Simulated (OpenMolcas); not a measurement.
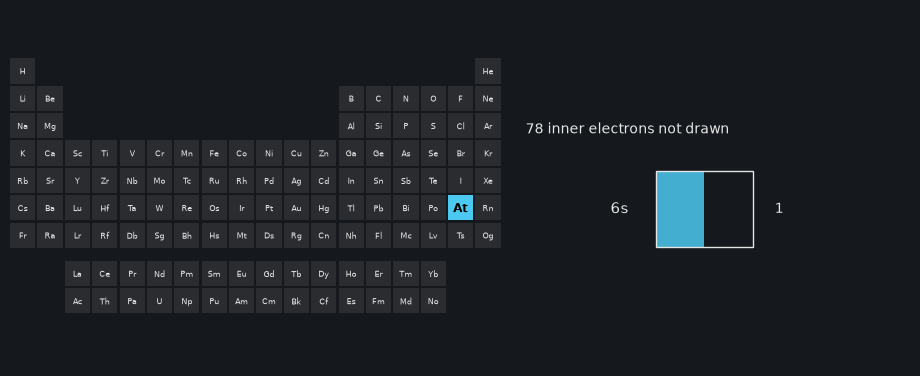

Left, the place of astatine in the periodic table; right, the outer shells of the leading configuration of the lowest level: a box for each of the 2l + 1 orbitals, shaded by the share of the shell that is filled, with the electron count at the right.

At⁶⁺: multiconfigurational calculation

At⁶⁺. Computed at this level: state-averaged CASSCF, active space 1 electron in the shells 6s 6p, basis ANO-R2, X2C scalar Hamiltonian, spin-orbit coupling by RASSI with atomic mean-field integrals (OpenMolcas).

### Input file
```
&GATEWAY
Coord
1

At 0.0 0.0 0.0
Basis=ANO-R2
Group=XYZ
NoMove
AngMom=0.0 0.0 0.0
AMFI
&SEWARD
&RASSCF
FileOrb=start.orb
Symmetry=1
Spin=2
nActEl=1 0 0
Inactive=20 19
Ras2=1 3
CIRoot=1 1 1
SDav=1
CIMx=300
Iter=120 100
PrWF=0.3
OrbListing=Nothing
MaxOrb=0
Atom
>>> COPY $Project.JobIph JOB001
&RASSCF
FileOrb=start.orb
Symmetry=2
Spin=2
nActEl=1 0 0
Inactive=20 19
Ras2=1 3
CIRoot=3 3 1
SDav=3
CIMx=300
Iter=120 100
PrWF=0.3
OrbListing=Nothing
MaxOrb=0
Atom
>>> COPY $Project.JobIph JOB002
&RASSI
NrOfJobIphs=2 1 3
1
1 2 3
IphNames
JOB001
JOB002
EJob
SpinOrbit
DIPRint=1.0
SOCoupling=1000.0
Subsets=2
MEES
Property=10
'ANGMOM' 1 'ANGMOM' 2 'ANGMOM' 3 'MLTPL  1' 1 'MLTPL  1' 2 'MLTPL  1' 3
'AMFI' 1 'AMFI' 2 'AMFI' 3 'MLTPL  2' 6
SOProperty=3
'ANGMOM' 1 'ANGMOM' 2 'ANGMOM' 3
```

The file start.orb holds starting orbitals from an earlier step. A driver script formed the levels outside the program, from RASSI's spin-orbit matrix and the active-space energies, averaged over the components of each term or state.

Hardware: 1 CPU thread, shared host.

### The program's output (extracts)
```
--- SEWARD ---
Basis set label: AT.ANO-R...8S7P5D3F1G.

      Electronic valence basis set:
      ------------------
      Associated Effective Charge  85.000000 au
      Associated Actual Charge     85.000000 au
      Nuclear Model: Finite nucleus - Gaussian distribution
        Gaussian exponent, Xi/bohr**(-2):  1.36903E+08

      Shell  nPrim  nBasis  Cartesian Spherical Contaminant
         s      25       8        X
         p      22       7        X
         d      14       5                 X
         f       9       3                 X
         g       6       1                 X
                  Relativistic X2C integrals
                  Atomic mean-field integrals
--- RASSCF ---
Wave function specifications:
      -----------------------------

      Number of closed shell electrons          78
      Number of electrons in active shells       1
      Max number of holes in RAS1 space          0
      Max nr of electrons in RAS3 space          0
      Number of inactive orbitals               39
      Number of active orbitals                  4
      Number of secondary orbitals              41
      Spin quantum number                      0.5
      State symmetry                             1
Orbital specifications:
      -----------------------

      Symmetry species                           1   2
                                                ag  au
      Frozen orbitals                            0   0
      Inactive orbitals                         20  19
      Active orbitals                            1   3
      RAS1 orbitals                              0   0
      RAS2 orbitals                              1   3
      RAS3 orbitals                              0   0
      Secondary orbitals                        21  20
      Deleted orbitals                           0   0
      Number of basis functions                 42  42
      Number of CSFs                             1
      Number of root(s) required                 1
      Iter CI   SX   CI       RASSCF       Energy    max ROT     max BLB   max BLB  Level Ln srch  Step   QN
          iter iter root      energy       change     param      element    value   shift minimum  type update
 Nr of preliminary CI iterations:   1
 ###############################################################################
 ###############################################################################
 ###                                                                         ###
 ###                                                                         ###
 ###    WARNING: Problems in orbital optimization.                           ###
 ###                                                                         ###
 ###                                                                         ###
 ###############################################################################
 ###############################################################################
  Warning: In symmetry  2, orbital p=  20 has diagonal density matrix element D(p,p) close to zero. D(p,p)=  0.000000E+00
  Warning: In symmetry  2, orbital p=  21 has diagonal density matrix element D(p,p) close to zero. D(p,p)=  0.000000E+00
        ...
  Warning: In symmetry  2, orbital p=  20 has diagonal density matrix element D(p,p) close to zero. D(p,p)=  0.000000E+00
  Warning: In symmetry  2, orbital p=  21 has diagonal density matrix element D(p,p) close to zero. D(p,p)=  0.000000E+00
  Warning: In symmetry  2, orbital p=  22 has diagonal density matrix element D(p,p) close to zero. D(p,p)=  0.000000E+00
        4   1    1    1  -859.74715333    0.00E+00   0.00E+00   10  33 2 -2.18E-08   0.50   0.00    SX    NO
      Convergence after  4 iterations
        5   1    1    1  -859.74715333   -3.64E-12   0.00E+00   10  33 2 -2.18E-08   0.50   0.00    SX    NO
      Natural orbitals and occupation numbers for root  1
      sym 1:   1.000000
      sym 2:   0.000000   0.000000   0.000000
::    RASSCF root number  1 Total energy: -22859.74715333
--- RASSCF ---
Wave function specifications:
      -----------------------------

      Number of closed shell electrons          78
      Number of electrons in active shells       1
      Max number of holes in RAS1 space          0
      Max nr of electrons in RAS3 space          0
      Number of inactive orbitals               39
      Number of active orbitals                  4
      Number of secondary orbitals              41
      Spin quantum number                      0.5
      State symmetry                             2
Orbital specifications:
      -----------------------

      Symmetry species                           1   2
                                                ag  au
      Frozen orbitals                            0   0
      Inactive orbitals                         20  19
      Active orbitals                            1   3
      RAS1 orbitals                              0   0
      RAS2 orbitals                              1   3
      RAS3 orbitals                              0   0
      Secondary orbitals                        21  20
      Deleted orbitals                           0   0
      Number of basis functions                 42  42
      Number of CSFs                             3
      Number of root(s) required                 3
      Iter CI   SX   CI       RASSCF       Energy    max ROT     max BLB   max BLB  Level Ln srch  Step   QN
          iter iter root      energy       change     param      element    value   shift minimum  type update
 Nr of preliminary CI iterations:   1
 ###############################################################################
 ###############################################################################
 ###                                                                         ###
 ###                                                                         ###
 ###    WARNING: Problems in orbital optimization.                           ###
 ###                                                                         ###
 ###                                                                         ###
 ###############################################################################
 ###############################################################################
  Warning: In symmetry  1, orbital p=  21 has diagonal density matrix element D(p,p) close to zero. D(p,p)=  0.000000E+00
      Total energies have been shifted. Add               -22000.00 au
        ...
 ###############################################################################
 ###############################################################################
  Warning: In symmetry  1, orbital p=  21 has diagonal density matrix element D(p,p) close to zero. D(p,p)=  0.000000E+00
        4   1    1    0  -859.11801531   -1.09E-11   0.00E+00   18  31 1 -8.85E-09   0.50   0.00    SX    NO
      Convergence after  4 iterations
        5   1    1    0  -859.11801531   -3.64E-12   0.00E+00   18  31 1 -8.85E-09   0.50   0.00    SX    NO
      Natural orbitals and occupation numbers for root  1
      sym 1:   0.000000
      sym 2:   1.000000   0.000000   0.000000
      Natural orbitals and occupation numbers for root  2
      sym 1:   0.000000
      sym 2:   0.000000   1.000000   0.000000
      Natural orbitals and occupation numbers for root  3
      sym 1:   0.000000
      sym 2:   0.000000   0.000000   1.000000
::    RASSCF root number  1 Total energy: -22859.11801531
::    RASSCF root number  2 Total energy: -22859.11801531
::    RASSCF root number  3 Total energy: -22859.11801531
--- RASSI ---
SPIN-FREE ENERGIES:
  (Shifted by EMIN (a.u.) =     -22859.7471533265)

 SF State       Relative EMIN(au)   Rel lowest level(eV)    D:o, cm**(-1)      L_eff

     1             0.0000000000        0.0000000000              0.0000         0.0
     2             0.6291380147       17.1197175210         138079.8339         1.0
     3             0.6291380147       17.1197175210         138079.8339         1.0
     4             0.6291380147       17.1197175210         138079.8339         1.0
     Dipole printing threshold changed to   1.00000000E+00

++ Dipole transition strengths (spin-free states):
   -----------------------------------------------
     for osc. strength at least  1.00000000E+00

  ( Max oscillator strength is only   0.47034785182559313      )
--
Eigenvalues of complex Hamiltonian:
   -----------------------------------
  (Shifted by EMIN (a.u.) =     -22859.7471533265)

 SO State       Relative EMIN(au)   Rel lowest level(eV)    D:o, cm**(-1)     J-value

     1             0.0000000000        0.0000000000              0.0000         0.4
     2             0.0000000000        0.0000000000              0.0000         0.4
     3             0.5168460318       14.0640970022         113434.5923         0.4
     4             0.5168460318       14.0640970022         113434.5923         0.4
     5             0.6852840062       18.6475277803         150402.4546         1.4
     6             0.6852840062       18.6475277803         150402.4546         1.4
     7             0.6852840062       18.6475277803         150402.4546         0.8
     8             0.6852840062       18.6475277803         150402.4546         0.8
Weights of the five most important spin-orbit-free states for each spin-orbit state.

 SO State  Total energy (au)           Spin-free states, spin, and weights
 -------------------------------------------------------------------------------------------------------
    1         0.000000       1 0.5  1.0000    4 0.5  0.0000    3 0.5  0.0000    2 0.5  0.0000
    2         0.000000       1 0.5  1.0000    4 0.5  0.0000    3 0.5  0.0000    2 0.5  0.0000
    3         0.516846       4 0.5  0.3333    3 0.5  0.3333    2 0.5  0.3333    1 0.5  0.0000
    4         0.516846       4 0.5  0.3333    3 0.5  0.3333    2 0.5  0.3333    1 0.5  0.0000
    5         0.685284       4 0.5  0.6667    3 0.5  0.1667    2 0.5  0.1667    1 0.5  0.0000
    6         0.685284       4 0.5  0.6667    3 0.5  0.1667    2 0.5  0.1667    1 0.5  0.0000
    7         0.685284       3 0.5  0.5000    2 0.5  0.5000    4 0.5  0.0000    1 0.5  0.0000
    8         0.685284       3 0.5  0.5000    2 0.5  0.5000    4 0.5  0.0000    1 0.5  0.0000
 -------------------------------------------------------------------------------------------------------
```

### Spin-orbit levels, grouped by J and assigned

```tsv
Configuration	Level	E (cm⁻¹)	LS purity (%)	Landé g
6s	²S₁/₂	0	100	2.002
6p	²P°₁/₂	113,400	100	0.666
6p	²P°₃/₂	150,400	100	1.334
```

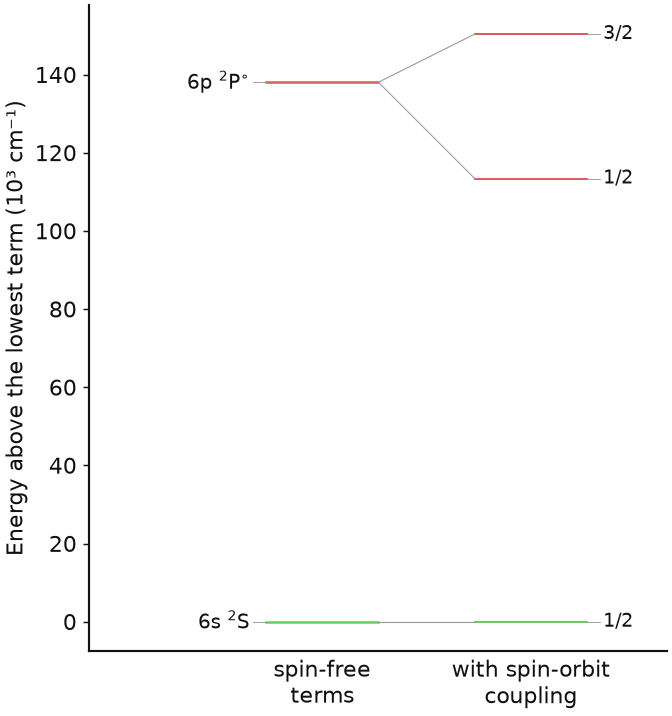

Terms of At⁶⁺ without and with spin-orbit coupling; numbers at the right are J. 6s ²S (at 0) gives the one level J = 1/2; 6p ²P° (at 138,000 cm⁻¹) splits over 37,000 cm⁻¹ into J = 1/2, 3/2 from the bottom up (normal). The ground level lies 0 below the lowest term.

### Key numbers

```tsv
quantity	value
outcome	converged
lowest level	6s ²S₁/₂
first excited level	6p ²P°₁/₂, 113,435 cm⁻¹
energy of the lowest spin-free term	−22859.74715 hartree
energy of the lowest spin-orbit level	−22859.74715 hartree
largest spread among components of a term	0.0 cm⁻¹
wall time	5.7 s
```

### Remarks

Caveats: spin-orbit splittings of 6p ions too small.
